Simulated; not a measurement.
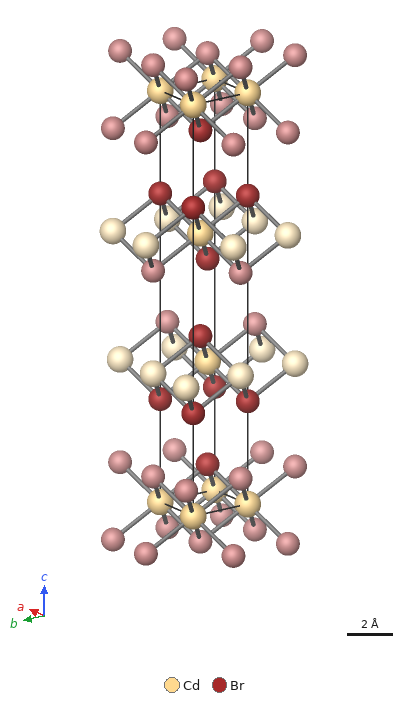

Figure 1. The starting structure (ball-and-stick view of the cell 3 times as large as that of the calculation, set on its symmetry axes, seen at an oblique angle; neighbours outside the cell are drawn fainter). Near neighbours in the crystal (not all of them lie inside the picture): Cd has 6 Br at 2.76 Å; Br has 3 Cd at 2.76 Å.

Geometry relaxation of CdBr₂ (part 1 of 2)

CdBr₂ (R-3m, 3 atoms in the cell), computed with DFT r2SCAN, scalar-relativistic, plane waves, PAW, no spin polarisation.

The structure derives from an entry of the Crystallography Open Database.

The input:
```yaml
crystal:
  lattice:
    - [1.975, 1.1402667816, 6.2233333333]
    - [-1.975, 1.1402667816, 6.2233333333]
    - [0.0, -2.2805335633, 6.2233333333]
  atoms:
    - { symbol: Cd, position: [0.0, 0.0, 0.0] }
    - { symbol: Br, position: [0.25, 0.25, 0.25] }
    - { symbol: Br, position: [0.75, 0.75, 0.75] }
basis:
  ecutwfc: 500
kpoints:
  mp_grid: { grid: [6, 6, 6] }
hamiltonian:
  xc: r2scan
scf:
  occupations: { method: gaussian, width: 0.02 }
output:
  forces: true
  stress: true
  eigenvalues: true
  write_density: true
  write_potential: true
  elf: true
  volumetric_format: npy
relax:
  adjacent_minimum: "off"
  f_tol: 0.02
  max_steps: 70
  cell: { stress_tol: 0.1 }
```

Run as:
```bash
dft run input.yaml --threads 2 --pin off --max-ram 5120MiB --backend cpu --events-out ev --progress --plain --runs-dir out
```

The program's output:
```
basis.fft_grid_basis auto: the FFT boxes are laid along the combinations [[1, -1, 0], [0, 1, 0], [0, -1, 1]] of the cell's own vectors, 3.950, 6.628 and 3.950 Å long. The dense box has 30×50×30 points. Along the cell's own vectors, as sized, it would have 50×50×50, 2.78 times as many. Of the 12 symmetry operations that the crystal satisfies within crystal.symmetry.tolerance (time reversal apart; of a slab, those that keep its plane) the dense box along the cell's own vectors carries 12, and the one as laid loses 8 of those. basis.fft_grid_basis: typed keeps the cell's own vectors: state it where this run's energies or levels are differenced outside the engine with another run's, or held beside a run that keeps those vectors. Those combinations have planes normal to reciprocal vector 3, as the cell's own vectors have. Each planar average written beside output.write_density, output.write_potential has a row for each plane of the box: 30. The volumetric files lie along those combinations, not along the cell's own vectors: a cube or XSF file states them, and fields.json those of NumPy files.
Engine: dft, x86_64-unknown-linux-gnu
Pseudopotentials: kind: paw
Pseudopotential: Cd, paw, valence charge 20, recommended cutoff 500 eV (meta_gga), Cd.paw
Pseudopotential: Br, paw, valence charge 7, recommended cutoff 500 eV (meta_gga), Br.paw
Functional definition: r2SCAN
  parameter k0 = 0.174
  parameter k1 = 0.065
  parameter a1 = 4.9479
  exchange = r2scan_x(k0 = k0, k1 = k1, a1 = a1)
  correlation = r2scan_c
Crystal: 3 atoms, lattice volume = 84.091 Å³
Basis set: ecut = 500 eV, 2105 PW (Γ), FFT grids on a1−a2, a2, −a2+a3, exchange–correlation on 120×200×120 points (64 copies of the dense FFT grid, shifted against one another)
Bands: 21, of which v1, the nominal top of the filled ones, is band 17 counted from 1 (16 counted from 0)
Symmetry: 12 space group operations
Space group: R-3m (ITA 166), of the structure as read, at distance tolerance 4.4e-5 Å
k-points: 32 of 216
Non-local potential: Cd, projectors of the file, l = 0: 3, l = 1: 2, l = 2: 2, l = 3: 1
Non-local potential: Br, projectors of the file, l = 0: 2, l = 1: 2, l = 2: 2
PAW form: soft (Blöchl's): semilocal exchange-correlation on the pseudo side does not see the compensation charge
PAW frozen core: Cd, regenerated for the run's functional (the file was generated under x = pbe(κ = 0.804, μ = 0.2195149727645171), c = pbe(β = 0.06672455060314922))
PAW frozen core: Br, regenerated for the run's functional (the file was generated under x = pbe(κ = 0.804, μ = 0.2195149727645171), c = pbe(β = 0.06672455060314922))
PAW one-centre angular grid: Cd, 590 points (default); XC on 160 Gauss nodes
PAW one-centre angular grid: Br, 302 points (default); XC on 160 Gauss nodes
Initial density: superposition of atomic densities (neutral atoms: chi_scale 0, normalization atom), corrected by the library's trained network
Initial wavefunctions: pseudopotential atomic-orbital guess
Functional: x = r2scan, c = r2scan; τ floored in thin density (d = 2e-4 eV/Å³)
SCF iter   1: F=—  HF=-13857.053079 eV  |F-HF|=—  |Δ(HF+E_count)|=         —  Δρ=4.93e-3  dr2=2.26e-2  dr2_τ=2.00e-2  ethr=1.77e-3  ⟨swp⟩=6.4  Hψ=3353  notcnv=0
preconditioner: auto → Resta (q_TF=auto, 2.346 Å⁻¹)  ε∞=3.5  [insulator: Δε(μ)=3.534 eV  Ē_g=12.969 eV  σ=0.020 eV  W_gap=1.00  n_scr=22 (ndim 8)  ℏωp=20.6 eV  f_vac=0.079  D(μ)=0.00/eV (n_scr^D=0)  ε∞_Penn≈3.5]
SCF iter   2: F=—  HF=-13857.063677 eV  |F-HF|=—  |Δ(HF+E_count)|=   1.06e-2  Δρ=2.74e-3  dr2=5.68e-3  dr2_τ=6.32e-4  ethr=6.66e-5  ⟨swp⟩=2.2  Hψ=1455  notcnv=0
SCF iter   3: F=—  HF=-13857.064356 eV  |F-HF|=—  |Δ(HF+E_count)|=   6.79e-4  Δρ=3.60e-4  dr2=1.29e-4  dr2_τ=1.09e-5  ethr=1.67e-5  ⟨swp⟩=2.2  Hψ=1054  notcnv=0
SCF iter   4: F=—  HF=-13857.064402 eV  |F-HF|=—  |Δ(HF+E_count)|=   4.59e-5  Δρ=7.93e-5  dr2=4.80e-6  dr2_τ=3.94e-7  ethr=3.79e-7  ⟨swp⟩=2.1  Hψ=1108  notcnv=0
SCF iter   5: F=—  HF=-13857.064404 eV  |F-HF|=—  |Δ(HF+E_count)|=   2.44e-6  Δρ=2.34e-5  dr2=5.36e-7  dr2_τ=3.07e-8  ethr=1.41e-8  ⟨swp⟩=2.0  Hψ=1078  notcnv=0
SCF iter   6: F=-13857.064404 eV  HF=-13857.064404 eV  |F-HF|=1.35e-8  |Δ(HF+E_count)|=   6.20e-8  Δρ=9.62e-6  dr2=6.09e-8  dr2_τ=3.28e-9  ethr=2.94e-10  ⟨swp⟩=11.9  Hψ=5612  notcnv=0
SCF 1 converged in 6 iterations: F = -13857.064404 eV  dr2 = 6.09e-8
  greatest PAW one-centre occupation: 1.002 electrons in one spin orbital (limit 2), on the Cd atom at site 0 (counted from 0), in its partial waves of l = 1
relax step   1: F+E_penalty+E_count = -13857.06440435 eV  Δ(F+E_penalty+E_count) = +0.000e0 eV  max|allowed force component| = 1.255e-1 eV/Å  Δτ_max = 0.0000 Å  P = +2.064 GPa  Ω = 84.091 Å³  (6 SCF iters, dr2 threshold 1.00e-7 eV, accepted)
Crystal: 3 atoms, lattice volume = 91.568 Å³
Basis set: ecut = 500 eV, 2363 PW (Γ), FFT grids on a1−a2, a2, −a2+a3, exchange–correlation on 120×200×120 points (64 copies of the dense FFT grid, shifted against one another)
Initial density: handed on by an earlier stage of this run
Initial wavefunctions: those handed on with the density
iter 1 solved again at ethr=1.55e-4 eV; its pass at ethr=3.10e-3 eV (dr2=5.26e-2 eV) is discarded
SCF iter   1: F=—  HF=-13856.779218 eV  |F-HF|=—  |Δ(HF+E_count)|=         —  Δρ=4.06e-3  dr2=5.23e-2  dr2_τ=2.75e-1  ethr=1.55e-4  ⟨swp⟩=2.0  Hψ=4209  notcnv=0
preconditioner: auto → Resta (q_TF=auto, 2.313 Å⁻¹)  ε∞=3.5  [insulator: Δε(μ)=3.475 eV  Ē_g=12.637 eV  σ=0.020 eV  W_gap=1.00  n_scr=22 (ndim 8)  ℏωp=19.8 eV  f_vac=0.142  D(μ)=0.00/eV (n_scr^D=0)  ε∞_Penn≈3.5]
SCF iter   2: F=—  HF=-13857.093098 eV  |F-HF|=—  |Δ(HF+E_count)|=   3.14e-1  Δρ=2.20e-3  dr2=1.06e-2  dr2_τ=3.99e-4  ethr=1.54e-4  ⟨swp⟩=3.2  Hψ=1381  notcnv=0
SCF iter   3: F=—  HF=-13857.090806 eV  |F-HF|=—  |Δ(HF+E_count)|=   2.29e-3  Δρ=1.20e-3  dr2=9.34e-4  dr2_τ=8.97e-5  ethr=3.12e-5  ⟨swp⟩=2.9  Hψ=1389  notcnv=0
SCF iter   4: F=—  HF=-13857.090727 eV  |F-HF|=—  |Δ(HF+E_count)|=   7.91e-5  Δρ=2.84e-4  dr2=1.60e-4  dr2_τ=1.05e-5  ethr=2.75e-6  ⟨swp⟩=2.1  Hψ=1084  notcnv=0
SCF iter   5: F=—  HF=-13857.090756 eV  |F-HF|=—  |Δ(HF+E_count)|=   2.92e-5  Δρ=1.10e-4  dr2=1.52e-5  dr2_τ=4.39e-7  ethr=4.70e-7  ⟨swp⟩=2.8  Hψ=1062  notcnv=0
SCF iter   6: F=—  HF=-13857.090772 eV  |F-HF|=—  |Δ(HF+E_count)|=   1.61e-5  Δρ=2.98e-5  dr2=7.12e-7  dr2_τ=3.63e-8  ethr=4.48e-8  ⟨swp⟩=2.4  Hψ=1003  notcnv=0
SCF iter   7: F=-13857.090773 eV  HF=-13857.090773 eV  |F-HF|=4.22e-8  |Δ(HF+E_count)|=   1.25e-6  Δρ=4.13e-6  dr2=2.05e-8  dr2_τ=9.42e-10  ethr=8.82e-10  ⟨swp⟩=11.6  Hψ=5644  notcnv=0
SCF 2 converged in 7 iterations: F = -13857.090773 eV  dr2 = 2.05e-8
relax step   2: F+E_penalty+E_count = -13857.09077308 eV  Δ(F+E_penalty+E_count) = -2.637e-2 eV  max|allowed force component| = 2.240e-2 eV/Å  Δτ_max = 0.0703 Å  P = -0.238 GPa  Ω = 91.568 Å³  energy of the carried Pulay correction = -1.880e-3 eV  (7 SCF iters, dr2 threshold 3.00e-7 eV, accepted)
Crystal: 3 atoms, lattice volume = 90.613 Å³
Basis set: ecut = 500 eV, 2339 PW (Γ), FFT grids on a1−a2, a2, −a2+a3, exchange–correlation on 120×200×120 points (64 copies of the dense FFT grid, shifted against one another)
iter 1 solved again at ethr=9.35e-6 eV; its pass at ethr=3.10e-3 eV (dr2=3.18e-3 eV) is discarded
SCF iter   1: F=—  HF=-13857.088106 eV  |F-HF|=—  |Δ(HF+E_count)|=         —  Δρ=9.83e-4  dr2=2.68e-3  dr2_τ=9.43e-3  ethr=9.35e-6  ⟨swp⟩=2.5  Hψ=4073  notcnv=0
preconditioner: auto → Resta (q_TF=auto, 2.317 Å⁻¹)  ε∞=3.4  [insulator: Δε(μ)=3.422 eV  Ē_g=12.791 eV  σ=0.020 eV  W_gap=1.00  n_scr=22 (ndim 8)  ℏωp=19.9 eV  f_vac=0.121  D(μ)=0.00/eV (n_scr^D=0)  ε∞_Penn≈3.4]
SCF iter   2: F=—  HF=-13857.093949 eV  |F-HF|=—  |Δ(HF+E_count)|=   5.84e-3  Δρ=4.38e-4  dr2=2.71e-4  dr2_τ=1.41e-5  ethr=7.89e-6  ⟨swp⟩=2.9  Hψ=1261  notcnv=0
SCF iter   3: F=—  HF=-13857.093943 eV  |F-HF|=—  |Δ(HF+E_count)|=   6.53e-6  Δρ=1.92e-4  dr2=3.90e-5  dr2_τ=1.62e-6  ethr=7.97e-7  ⟨swp⟩=2.7  Hψ=1048  notcnv=0
SCF iter   4: F=—  HF=-13857.093949 eV  |F-HF|=—  |Δ(HF+E_count)|=   5.76e-6  Δρ=6.60e-5  dr2=4.34e-6  dr2_τ=2.87e-7  ethr=1.15e-7  ⟨swp⟩=2.8  Hψ=1160  notcnv=0
SCF iter   5: F=—  HF=-13857.093949 eV  |F-HF|=—  |Δ(HF+E_count)|=   6.45e-7  Δρ=2.09e-5  dr2=4.48e-7  dr2_τ=1.17e-8  ethr=1.28e-8  ⟨swp⟩=2.6  Hψ=1230  notcnv=0
SCF iter   6: F=-13857.093950 eV  HF=-13857.093950 eV  |F-HF|=1.91e-8  |Δ(HF+E_count)|=   4.05e-7  Δρ=3.81e-6  dr2=1.55e-8  dr2_τ=9.02e-10  ethr=8.82e-10  ⟨swp⟩=10.3  Hψ=5372  notcnv=0
SCF 3 converged in 6 iterations: F = -13857.093950 eV  dr2 = 1.55e-8
relax step   3: F+E_penalty+E_count = -13857.09394978 eV  Δ(F+E_penalty+E_count) = -3.177e-3 eV  max|allowed force component| = 3.533e-2 eV/Å  Δτ_max = 0.0167 Å  P = -0.144 GPa  Ω = 90.613 Å³  energy of the carried Pulay correction = -1.649e-3 eV  (6 SCF iters, dr2 threshold 3.00e-7 eV, accepted)
Crystal: 3 atoms, lattice volume = 90.639 Å³
Basis set: ecut = 500 eV, 2321 PW (Γ), FFT grids on a1−a2, a2, −a2+a3, exchange–correlation on 120×200×120 points (64 copies of the dense FFT grid, shifted against one another)
iter 1 solved again at ethr=3.19e-7 eV; its pass at ethr=3.10e-3 eV (dr2=1.08e-4 eV) is discarded
SCF iter   1: F=—  HF=-13857.091524 eV  |F-HF|=—  |Δ(HF+E_count)|=         —  Δρ=4.24e-4  dr2=9.34e-5  dr2_τ=3.43e-3  ethr=3.19e-7  ⟨swp⟩=3.2  Hψ=4485  notcnv=0
preconditioner: auto → Resta (q_TF=auto, 2.317 Å⁻¹)  ε∞=3.4  [insulator: Δε(μ)=3.498 eV  Ē_g=12.798 eV  σ=0.020 eV  W_gap=1.00  n_scr=22 (ndim 8)  ℏωp=19.9 eV  f_vac=0.128  D(μ)=0.00/eV (n_scr^D=0)  ε∞_Penn≈3.4]
SCF iter   2: F=—  HF=-13857.094695 eV  |F-HF|=—  |Δ(HF+E_count)|=   3.17e-3  Δρ=1.92e-4  dr2=1.60e-5  dr2_τ=2.46e-6  ethr=2.75e-7  ⟨swp⟩=2.2  Hψ=1355  notcnv=0
SCF iter   3: F=—  HF=-13857.094708 eV  |F-HF|=—  |Δ(HF+E_count)|=   1.33e-5  Δρ=7.29e-5  dr2=2.92e-6  dr2_τ=2.77e-7  ethr=4.71e-8  ⟨swp⟩=2.8  Hψ=1231  notcnv=0
SCF iter   4: F=—  HF=-13857.094711 eV  |F-HF|=—  |Δ(HF+E_count)|=   2.51e-6  Δρ=1.16e-5  dr2=1.31e-7  dr2_τ=6.02e-9  ethr=8.57e-9  ⟨swp⟩=3.0  Hψ=1241  notcnv=0
SCF iter   5: F=-13857.094711 eV  HF=-13857.094711 eV  |F-HF|=9.95e-10  |Δ(HF+E_count)|=   8.54e-8  Δρ=4.15e-6  dr2=1.57e-8  dr2_τ=1.00e-9  ethr=3.39e-10  ⟨swp⟩=10.0  Hψ=5016  notcnv=0
SCF 4 converged in 5 iterations: F = -13857.094711 eV  dr2 = 1.57e-8
relax step   4: F+E_penalty+E_count = -13857.09471107 eV  Δ(F+E_penalty+E_count) = -7.613e-4 eV  max|allowed force component| = 9.633e-3 eV/Å  Δτ_max = 0.0102 Å  P = +0.112 GPa  Ω = 90.639 Å³  energy of the carried Pulay correction = -1.655e-3 eV  (5 SCF iters, dr2 threshold 1.15e-7 eV, accepted)
Crystal: 3 atoms, lattice volume = 91.013 Å³
Basis set: ecut = 500 eV, 2345 PW (Γ), FFT grids on a1−a2, a2, −a2+a3, exchange–correlation on 120×200×120 points (64 copies of the dense FFT grid, shifted against one another)
iter 1 solved again at ethr=4.22e-7 eV; its pass at ethr=3.10e-3 eV (dr2=1.43e-4 eV) is discarded
SCF iter   1: F=—  HF=-13857.093610 eV  |F-HF|=—  |Δ(HF+E_count)|=         —  Δρ=2.48e-4  dr2=1.26e-4  dr2_τ=1.14e-3  ethr=4.22e-7  ⟨swp⟩=3.0  Hψ=4108  notcnv=0
preconditioner: auto → Resta (q_TF=auto, 2.315 Å⁻¹)  ε∞=3.4  [insulator: Δε(μ)=3.515 eV  Ē_g=12.790 eV  σ=0.020 eV  W_gap=1.00  n_scr=22 (ndim 8)  ℏωp=19.8 eV  f_vac=0.133  D(μ)=0.00/eV (n_scr^D=0)  ε∞_Penn≈3.4]
SCF iter   2: F=—  HF=-13857.094835 eV  |F-HF|=—  |Δ(HF+E_count)|=   1.23e-3  Δρ=1.25e-4  dr2=1.32e-5  dr2_τ=1.21e-6  ethr=3.70e-7  ⟨swp⟩=2.0  Hψ=1341  notcnv=0
SCF iter   3: F=—  HF=-13857.094832 eV  |F-HF|=—  |Δ(HF+E_count)|=   3.37e-6  Δρ=5.98e-5  dr2=1.94e-6  dr2_τ=2.19e-7  ethr=3.89e-8  ⟨swp⟩=2.0  Hψ=1024  notcnv=0
SCF iter   4: F=—  HF=-13857.094832 eV  |F-HF|=—  |Δ(HF+E_count)|=   6.38e-7  Δρ=1.53e-5  dr2=2.51e-7  dr2_τ=2.05e-8  ethr=5.70e-9  ⟨swp⟩=2.8  Hψ=1263  notcnv=0
SCF iter   5: F=-13857.094833 eV  HF=-13857.094832 eV  |F-HF|=1.70e-8  |Δ(HF+E_count)|=   1.08e-7  Δρ=3.90e-6  dr2=1.57e-8  dr2_τ=7.04e-10  ethr=1.86e-10  ⟨swp⟩=10.5  Hψ=5103  notcnv=0
SCF 5 converged in 5 iterations: F = -13857.094833 eV  dr2 = 1.57e-8
relax step   5: F+E_penalty+E_count = -13857.09483251 eV  Δ(F+E_penalty+E_count) = -1.214e-4 eV  max|allowed force component| = 3.866e-3 eV/Å  Δτ_max = 0.0046 Å  P = +0.059 GPa  Ω = 91.013 Å³  energy of the carried Pulay correction = -1.746e-3 eV  (5 SCF iters, dr2 threshold 6.32e-8 eV, accepted)
Crystal: 3 atoms, lattice volume = 91.429 Å³
iter 1 solved again at ethr=5.72e-7 eV; its pass at ethr=3.10e-3 eV (dr2=1.95e-4 eV) is discarded
SCF iter   1: F=—  HF=-13857.093461 eV  |F-HF|=—  |Δ(HF+E_count)|=         —  Δρ=2.61e-4  dr2=1.73e-4  dr2_τ=1.26e-3  ethr=5.72e-7  ⟨swp⟩=3.0  Hψ=4116  notcnv=0
preconditioner: auto → Resta (q_TF=auto, 2.314 Å⁻¹)  ε∞=3.4  [insulator: Δε(μ)=3.524 eV  Ē_g=12.784 eV  σ=0.020 eV  W_gap=1.00  n_scr=22 (ndim 8)  ℏωp=19.8 eV  f_vac=0.138  D(μ)=0.00/eV (n_scr^D=0)  ε∞_Penn≈3.4]
SCF iter   2: F=—  HF=-13857.094813 eV  |F-HF|=—  |Δ(HF+E_count)|=   1.35e-3  Δρ=1.30e-4  dr2=1.69e-5  dr2_τ=1.33e-6  ethr=5.10e-7  ⟨swp⟩=2.0  Hψ=1343  notcnv=0
SCF iter   3: F=—  HF=-13857.094812 eV  |F-HF|=—  |Δ(HF+E_count)|=   8.08e-7  Δρ=6.35e-5  dr2=2.44e-6  dr2_τ=2.41e-7  ethr=4.96e-8  ⟨swp⟩=2.0  Hψ=1024  notcnv=0
SCF iter   4: F=—  HF=-13857.094811 eV  |F-HF|=—  |Δ(HF+E_count)|=   6.67e-7  Δρ=1.64e-5  dr2=3.34e-7  dr2_τ=2.38e-8  ethr=7.17e-9  ⟨swp⟩=2.3  Hψ=1205  notcnv=0
SCF iter   5: F=—  HF=-13857.094811 eV  |F-HF|=—  |Δ(HF+E_count)|=   1.24e-7  Δρ=4.50e-6  dr2=2.25e-8  dr2_τ=9.75e-10  ethr=9.82e-10  ⟨swp⟩=2.1  Hψ=998  notcnv=0
SCF iter   6: F=—  HF=-13857.094811 eV  |F-HF|=—  |Δ(HF+E_count)|=   2.81e-8  Δρ=9.31e-7  dr2=9.97e-10  dr2_τ=3.79e-11  ethr=6.63e-11  ⟨swp⟩=2.0  Hψ=1088  notcnv=0
SCF iter   7: F=-13857.094811 eV  HF=-13857.094811 eV  |F-HF|=2.91e-11  |Δ(HF+E_count)|=   1.38e-9  Δρ=2.47e-7  dr2=8.04e-11  dr2_τ=1.95e-12  ethr=1.00e-12  ⟨swp⟩=7.0  Hψ=3730  notcnv=0
the search or the solves at the SCF's close seem to have found levels that the self-consistency loop had missed (the run counts 1). By its estimate they hold under 1e-12 electrons; where the run keeps them, the occupations were computed again with them
SCF 6 converged in 7 iterations: F = -13857.094811 eV  dr2 = 8.04e-11
```

Time and hardware: the r2SCAN cell relaxation behind this (3 atoms in its input) took 26 s of wall time on 2 threads of AMD EPYC 7R43 (Zen 3), with a peak memory of 0.67 GiB. The host was shared, and the program was a development build.
